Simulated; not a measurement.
# Relaxation around a Li interstitial in BaLiF₃

A Li interstitial in BaLiF₃, a crystal with space group Pm3̄m: charge state −1, in a supercell of 81 atoms. The atoms were relaxed with PBEsol.

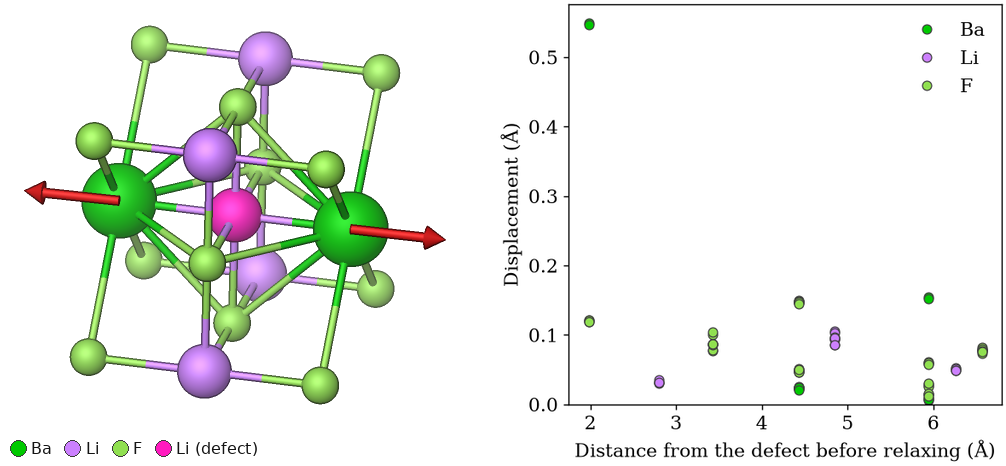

Left: the surroundings of the defect before relaxing, with arrows 3 times as long as the displacements. Right: how far each other atom moves.

The nearest neighbours of the Li atom are four F and two Ba. Some of them move toward it and others away: F from 1.98 Å to 1.87 Å; Ba from 1.98 Å to 2.53 Å. The largest displacement of another atom is 0.55 Å; beyond 5.6 Å, half the shortest distance between a defect and its periodic image, no atom moves by more than 0.16 Å.

Measured cost: 58 s on 4 threads of Intel Xeon 6975P-C (Granite Rapids), shared host (relaxation of atoms, PBEsol, Ba16Li17F48, 81 atoms, charge -1, k-mesh 1×1×1, cutoff 420 eV).
